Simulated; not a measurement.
# The cluster Cd₂Se+ (doublet): a spread of methods and bases

How do the results and run time of the cluster Cd₂Se+ (doublet) respond when the settings are drawn wide?

Method: the settings change from run to run; program: unnamed code, Gaussian basis.

2 further runs of the same task are left out: 2 set aside as unsound or not needed. Runs told in other sessions of the task aren't counted.

## Step 1: The geometry

The geometry comes from an earlier relaxation with PBE0-D4 in a triple-zeta def2 set; it is a stationary point. Cd takes a core potential in def2 sets; no spin-orbit term is included.

3 atoms, charge 1, spin multiplicity 2.

Atoms are counted from 1 here; the program's logs count them from 0.

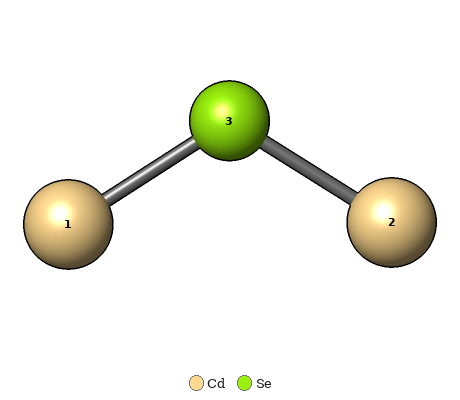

The geometry (cadmium orange, selenium green); atoms are numbered from 1 in the order of the file.

## Step 2: RPA/def2-mTZVP

Set apart from the defaults: the search for lower states set to off.

Input file in.yaml:

```yaml
crystal:
  periodic: [false, false, false]
  atoms:
    - {symbol: Cd, position_ang: [-0.632673, -2.073117, 0.027274]}
    - {symbol: Cd, position_ang: [-0.166148, 2.127601, 0.380142]}
    - {symbol: Se, position_ang: [0.798821, -0.054494, -0.407417]}
basis:
  gaussian: {orbitals: def2-mTZVP}
total_charge: 1
magnetization: {spin_polarized: true, initial_magnetization: 1}
hamiltonian: {xc: {name: HF}}
correlation: {method: rpa}
scf: {lower_state_search: off}
```

On the command line:

```sh
> dft run in.yaml --threads 4 --pin off --events-out ev --progress --plain --max-ram 3916MiB
```

The log of the run:

```text
Functional definition: HF
  name "HF"
  cite "Fock, Z. Phys. 61, 126 (1930) doi:10.1007/BF01340294"
  parent pbe
  exchange = exact_x
  correlation = 0
these checks for a lower state are left out or cut short: stability, starts, cluster_reference, orbital_swaps, neighbouring_geometries, increment
1084 factors; integrals over basis functions are off by at most 3.3e-4 eV
mean field evaluation 1: about -74374.7842 eV, gradient 2.3e1 eV
mean field evaluation 2: about -74374.9286 eV, gradient 2.3e1 eV
mean field evaluation 4: about -74378.7333 eV, gradient 1.8e0 eV
mean field evaluation 8: about -74378.8411 eV, gradient 6.0e-1 eV
mean field evaluation 16: about -74378.8868 eV, gradient 3.7e-6 eV
mean field -74378.88678134 eV, -2733.3736733939 hartree, gradient 9.7e-6 eV, S^2 0.938982; 0 other end points of the search recorded, 0 dependent functions left out
9 core orbitals not correlated: weight in the atoms' cores, before any rotation towards them, 1.000 or more for the frozen orbitals, at most 0.000 for the correlated occupied ones
reference -74378.88678134 eV, -2733.3736733939 hartree; 28, 27 occupied and 65, 66 virtual orbitals, 1084 factors
Total energy: -74396.53129512 eV, -2734.0220973154 hartree
Checks for a lower state left out: stability, starts, cluster_reference, orbital_swaps, neighbouring_geometries, increment
```

It took 1.6 s on 4 threads of Arm Neoverse V2, shared host.

⟨S²⟩ 0.939. The spin excess of 0.19 shows a contaminated determinant.

## Step 3: B97/def2-SVP

This run has density fitting with def2-universal-jkfit.

Input file in.yaml:

```yaml
crystal:
  periodic: [false, false, false]
  atoms:
    - {symbol: Cd, position_ang: [-0.632673, -2.073117, 0.027274]}
    - {symbol: Cd, position_ang: [-0.166148, 2.127601, 0.380142]}
    - {symbol: Se, position_ang: [0.798821, -0.054494, -0.407417]}
basis:
  gaussian: {orbitals: def2-SVP, fitting: {mean_field: def2-universal-jkfit}}
total_charge: 1
magnetization: {spin_polarized: true, initial_magnetization: 1}
hamiltonian: {xc: {name: B97}}
scf: {omitted_lower_state_checks: [starts]}
output: {forces: true}
```

Launched as before.

The log of the run (excerpt; [...] marks lines left out):

```text
Functional definition: B97
  name "B97"
  cite "Becke, J. Chem. Phys. 107, 8554 (1997) doi:10.1063/1.475007"
[...]
      + integral(e_c_pw_opposite_spin*poly(b97_u_opposite, cos0, cos1, cos2))
[...]
776 factors; integrals over basis functions are off by at most 7.7e-3 eV
[...]
mean field -74461.15779952 eV, -2736.3970775467 hartree, gradient 6.1e-5 eV, S^2 0.753304; 0 other end points of the search recorded, 0 dependent functions left out
[...]
reference -74461.15783467 eV, -2736.3970788385 hartree; 37, 36 occupied and 57, 58 virtual orbitals, 776 factors
Total energy: -74461.15783467 eV, -2736.3970788385 hartree
Atom 0 at    -0.632673    -2.073117     0.027274 Å, force    -0.167630    -0.282030     0.044531 eV/Å
Atom 1 at    -0.166148     2.127601     0.380142 Å, force    -0.102936     0.300487     0.093464 eV/Å
Atom 2 at     0.798821    -0.054494    -0.407417 Å, force     0.270566    -0.018457    -0.137995 eV/Å
Dipole moment:    -0.628630     0.042882     0.320615 e Å
Checks for a lower state left out: starts
```

Wall time 4.4 s (4 threads of Arm Neoverse V2, shared host).

Largest force 0.331 eV/Å, ⟨S²⟩ 0.753.

## Step 4: B3LYP/def2-SVP

Set apart from the defaults: multiplicity 4, restricted open-shell orbitals, atoms shaken by 0.03 Å, D3(BJ) with three-body dispersion, the search for lower states set to full.

Input file in.yaml:

```yaml
crystal:
  periodic: [false, false, false]
  atoms:
    - {symbol: Cd, position_ang: [-0.633619, -2.091342, 0.019725]}
    - {symbol: Cd, position_ang: [-0.195180, 2.071354, 0.344592]}
    - {symbol: Se, position_ang: [0.771801, -0.037381, -0.397967]}
basis:
  gaussian: {orbitals: def2-SVP}
total_charge: 1
magnetization: {spin_polarized: false, initial_magnetization: 3}
hamiltonian: {xc: {name: B3LYP}, dispersion: d3bjatm}
scf: {lower_state_search: full}
output: {forces: true}
```

Launched as before.

The log of the run (excerpt; [...] marks lines left out):

```text
Functional definition: B3LYP
  name "B3LYP"
  cite "Stephens, Devlin, Chabalowski & Frisch, J. Phys. Chem. 98, 11623 (1994) doi:10.1021/j100096a001"
  cite "Becke, Phys. Rev. A 38, 3098 (1988) doi:10.1103/PhysRevA.38.3098"
  cite "Lee, Yang & Parr, Phys. Rev. B 37, 785 (1988) doi:10.1103/PhysRevB.37.785"
  cite "Vosko, Wilk & Nusair, Can. J. Phys. 58, 1200 (1980) doi:10.1139/p80-159"
[...]
963 factors; integrals over basis functions are off by at most 5.9e-4 eV
[...]
mean field -74466.13443793 eV, -2736.5799656351 hartree, gradient 3.2e-5 eV, S^2 3.750000; 10 other end points of the search recorded, 0 dependent functions left out
[...]
reference -74466.13466380 eV, -2736.5799739356 hartree; 38, 35 occupied and 56, 59 virtual orbitals, 963 factors
Total energy: -74466.37941590 eV, -2736.5889684093 hartree
Atom 0 at    -0.633619    -2.091342     0.019725 Å, force    -0.984205    -1.349312     0.304017 eV/Å
Atom 1 at    -0.195180     2.071354     0.344592 Å, force    -1.056178     2.173807     0.794326 eV/Å
Atom 2 at     0.771801    -0.037381    -0.397967 Å, force     2.040383    -0.824496    -1.098342 eV/Å
Dipole moment:    -0.135800    -0.055535     0.058832 e Å
```

Wall time 11 s (4 threads of Arm Neoverse V2, shared host).

Largest force 2.544 eV/Å.

## Step 5: All runs side by side

| level | charge | multiplicity | geometry | functions | energy (eV) | time |
| --- | --- | --- | --- | --- | --- | --- |
| RPA/def2-mTZVP | 1 | 2 | relaxed | 102 | -74396.531 | 1.6 s |
| B97/def2-SVP | 1 | 2 | relaxed | 94 | -74461.158 | 4.4 s |
| B3LYP/def2-SVP | 1 | 4 | shaken | 94 | -74466.379 | 11 s |

## Step 6: Summary of results

```
                                         quantity                  value
                                             runs                      3
                                         quickest  RPA/def2-mTZVP, 1.6 s
                                          slowest   B3LYP/def2-SVP, 11 s
spread of total energies, same state and geometry                64.6 eV
```

**Reading.** B3LYP/def2-SVP took 7 times as long as RPA/def2-mTZVP. The jobs differ in tasks and options as well as level. Total energies at one charge and spin differ by 65 eV between levels, so only differences within one level mean anything. At the PBE0-D4/def2-TZVP geometry and in the same state, the sound runs without point charges leave forces up to 0.33 eV/Å (B97/def2-SVP).
